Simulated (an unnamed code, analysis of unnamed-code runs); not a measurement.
# [AlO4]0 centre in alpha-quartz: hyperfine coupling, PBEsol, part 2 of 2

How near does this set-up come to the measured hyperfine coupling? Subject: [AlO4]0 centre in alpha-quartz. Set-up: PBEsol, 72-site cell, PBEsol lattice, 420 eV, k: the single point 1/4 1/4 1/4 then 2x2x2 shifted 0.5 0.5 0.5, started with the impurity moved along one bond. The model is a cell of 72 host atoms with 1 Si taken out and 1 Al put in. The isotropic coupling follows from the spin density at the nucleus, the nuclear g-factor and the total spin. A local or semilocal functional is the cheapest first rung.

unnamed code; PBEsol, 72-site cell, PBEsol lattice, 420 eV, k: the single point 1/4 1/4 1/4 then 2x2x2 shifted 0.5 0.5 0.5, started with the impurity moved along one bond.

So far: The structure; Relaxation, charge 0.

### Step 2. Relaxation, charge 0 (continued)

Level of this step: plane-wave PAW DFT, PBEsol; relaxation of all atoms of a defect supercell (unnamed code).

The steps of the relaxation:

```tsv
step	energy less that of the first step (eV)	largest force component (eV/Å)
1	0.0000	4.7063
2	-0.7000	2.6551
3	-1.1958	0.1921
4	-1.2034	0.1265
5	-1.2080	0.0305
6	-1.2083	0.0133
```

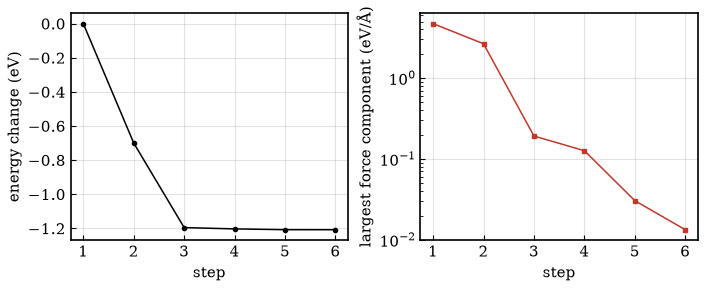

Energy and largest force along the relaxation.

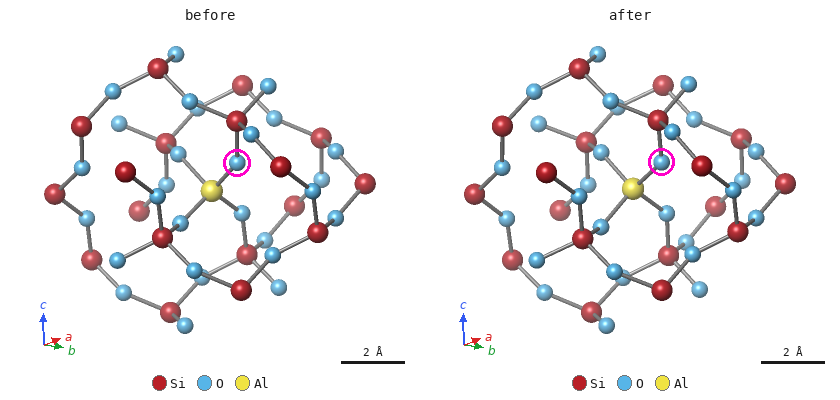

Before and after: the atoms that start within 5 Å of the centre. O15, which moves most, is ringed if it is among them.

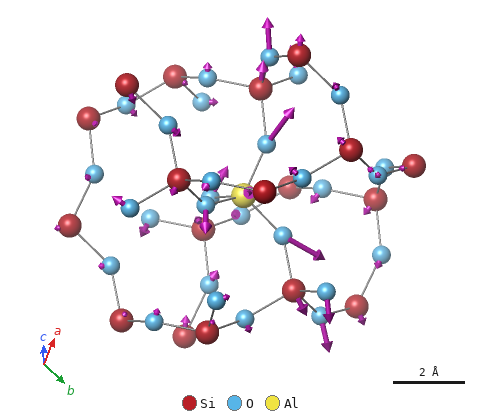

Displacements in the relaxation from the typed sites near the centre, exaggerated; the longest in the cell stands for 0.18 Å.

The atoms that moved most (Å, from the sites as typed, ahead of the random displacement):

```tsv
atom	dx	dy	dz	length
O15	0.174	0.036	-0.013	0.178
O9	-0.048	0.165	0.007	0.172
O52	0.103	-0.043	0.058	0.126
O22	-0.089	0.058	-0.052	0.118
O4	-0.035	0.009	-0.110	0.116
O16	0.105	0.022	0.037	0.114
O23	-0.076	0.036	-0.049	0.097
O53	0.065	-0.046	0.046	0.092
```

Neighbours of Al12 at the end:

```tsv
atom	distance (Å)
O9	1.733
O15	1.734
O4	1.742
O16	1.742
Si47	3.126
Si19	3.127
Si11	3.130
Si1	3.131
```

Read from the output:

```
free energy                           : -41819.0392 eV
smearing term TS                      : 8.01e-4 eV
total moment                          : 1 μB
integral of the absolute spin density : 1.102 μB
spin contamination                    : 0.001239
```

The relaxation ends 17 meV an atom lower than the displaced start, with a largest force component of 0.013 eV/Å.

### Step 3. Contact spin densities

The relaxed structure is kept, and the final numbers are taken at the final level and k-points.

This step: plane-wave PAW DFT, PBEsol; single point of a defect supercell.

point/input.yaml

```yaml
crystal:
  lattice:
    - [9.89538435, 0.0, 0.0]
    - [-4.94769217, 8.56965422, 0.0]
    - [0.0, 0.0, 10.88145158]
  atoms:
    - { symbol: Si, position: [0.232422181, -0.001045917, 0.330704505] }
    - { symbol: Si, position: [0.001828158, 0.235447961, 0.167463481] }
[... 1 atom line left out ...]
    - { symbol: O, position: [0.203181221, 0.134435001, 0.382641315] }
[... 3 atom lines left out ...]
    - { symbol: O, position: [0.071403712, 0.368635409, 0.273257008] }
    - { symbol: O, position: [0.298447945, 0.446413172, 0.441244045] }
[... 1 atom line left out ...]
    - { symbol: Si, position: [-0.000588594, 0.233221388, 0.669603705] }
    - { symbol: Al, position: [0.272402435, 0.272258822, 0.500262895] }
[... 2 atom lines left out ...]
    - { symbol: O, position: [0.446861352, 0.297875027, 0.558278007] }
    - { symbol: O, position: [0.135626757, 0.204380119, 0.618668384] }
[... 2 atom lines left out ...]
    - { symbol: Si, position: [0.232808259, 0.506260354, 0.331857493] }
[... 7 atom lines left out ...]
    - { symbol: O, position: [0.293810638, 0.9316903, 0.440835175] }
[... 19 atom lines left out ...]
    - { symbol: Si, position: [0.506823783, 0.232714304, 0.667909903] }
[... 3 atom lines left out ...]
    - { symbol: O, position: [0.932664838, 0.294030018, 0.558713277] }
[... 20 atom lines left out ...]
    - { symbol: O, position: [0.791074297, 0.923669768, 0.938886101] }
basis:
  ecutwfc: 420
  xc_grid: 2
hamiltonian:
  xc: pbesol
kpoints:
  mp_grid: { grid: [2, 2, 2], shift: [0.5, 0.5, 0.5] }
magnetization:
  spin_polarized: true
  initial_magnetization: 1
  spin_locking: { lock_magnetization: hard }
scf:
  occupations: { method: fermi_dirac, width: 0.01 }
  max_iter: 120
output:
  forces: true
  efg: {}
  eigenvalues: true
checkpoint:
  read: "../relax.run"
```

The run is started by

```sh
dft run input.yaml --threads 2 --pin off --max-ram 3768MiB --backend cpu --events-out ev --progress --plain --runs-dir out
```

Numbers of over 12 decimals in the logs are rounded to 6 here.

What it wrote:

```text
[...]
Crystal: 72 atoms, lattice volume = 922.747 Å³
Basis set: ecut = 420 eV, 18049 PW (Γ), exchange–correlation on 144×144×150 points (8 copies of the dense FFT grid, shifted against one another)
Bands: 264, of which v1, the nominal top of the filled ones, is band 192 counted from 1 (191 counted from 0)
Symmetry: 1 space group operations
[...]
k-points: 4 of 8 (time reversal used)
[...]
Stability of the state it starts from, as read at its close in the collinear treatment: not read negative (Ritz values of 1 − χ₀K, real part plus size of imaginary part, from 1.0 to 1.3, by its mixing steps under no symmetry); [...]
Starting moments: Σ|m| = 1 μB on 72 of 72 sites; this step starts from the density that it was given
[...]
iter 1 solved again at ethr=6.77e-7 eV; its pass at ethr=3.10e-3 eV (dr2=2.59e-3 eV) is discarded
[...]
atom  11  Si V_zz =    -1.369073   η = 0.3150   by run symmetry: allowed
[...]
atom  12  Al V_zz =    -0.608104   η = 0.4524   by run symmetry: allowed
[...]
atom  15  O  V_zz =    -4.860627   η = 0.9602   by run symmetry: allowed
[...]
atom  16  O  V_zz =    -5.805129   η = 0.4645   by run symmetry: allowed
[...]
atom  19  Si V_zz =    -1.349024   η = 0.7233   by run symmetry: allowed
[...]
atom  47  Si V_zz =    -1.351453   η = 0.7500   by run symmetry: allowed
[...]
atom  51  O  V_zz =    +8.868338   η = 0.1697   by run symmetry: allowed
[...]
--- Band table (eV; the first three rows and the last of 8) ---
[...]
[... further k-points left out ...]
[key lines of the parts left out:]
SCF converged after 13 iterations
Magnetization: 1.0000 μB (192.0000 up, 191.0000 down)
Free energy (F): -41819.026826 eV
Fermi energy:    2.366047 (↑ 5.300425, ↓ 2.366046) eV
```

Run time: 2.4 min. Hardware: 2 threads of Intel Xeon Platinum 8559C (Emerald Rapids), shared host; peak memory 3.3 GiB.

Numbers from this step:

```
free energy                           : -41819.0268 eV
smearing term TS                      : 9.85e-4 eV
total moment                          : 1 μB
integral of the absolute spin density : 1.100 μB
spin contamination                    : 0.001237
```

The largest moments in the atoms' spheres: O4 0.14, O16 0.14, O9 0.11, O15 0.10, O5 0.03, O17 0.03 μB.

Contact couplings A = (2/3) μ0 ge μB gN μN ρs / (2S h), for each element's most abundant magnetic isotope:

```tsv
atom	isotope	distance from the centre (Å)	contact spin density (e/Å³)	A (MHz)
Al12	27Al	0.07	-0.131	-22.6
Si1	29Si	3.10	-0.0739	9.7
Si11	29Si	3.10	-0.0731	9.6
Si19	29Si	3.15	-0.0630	8.3
Si47	29Si	3.15	-0.0625	8.2
O4	17O	1.70	0.0586	-5.3
O16	17O	1.70	0.0582	-5.2
O9	17O	1.77	0.0389	-3.5
O15	17O	1.78	0.0384	-3.5
O50	17O	4.26	0.0222	-2.0
```

### Step 4. Results

| Item | Value |
| --- | --- |
| 17O that bears the hole, isotropic | -5.2 MHz |
| 27Al, isotropic | -22.6 MHz |
| integral of the absolute spin density | 1.10 μB |
| time of the whole chain | 5.5 min on 2 threads |

What this shows: 17O that bears the hole, isotropic: computed -5.2 MHz, measured -72.86 MHz; 67.6 MHz (93 %) smaller in size than the measurement. 27Al, isotropic: computed -22.6 MHz, measured -16.25 MHz; 6.3 MHz (39 %) larger in size than the measurement. The spin is not held on one site here (at most 0.14 μB on an atom), so the state computed is not the localised centre that was measured. Semilocal functionals spread the hole over several oxygen atoms through their self-interaction error; enough exact exchange holds it on one. Only the isotropic (Fermi contact) part is computed, with core polarisation; no vibrational averaging.

[Logs are printed without paths, hosts, clocks, repeated set-up lines and the standing remarks that a program may print on its own settings, such as how far it seeks lower states.]

[Hosts, paths, dates, database ids (printed as entryN), source tags and the programs' standing remarks are cut or masked in the printed files.]

[For some hosts the program warned that the k-mesh of the response run may be too coarse for force constants and the static dielectric constant; such warnings are not shown here.]
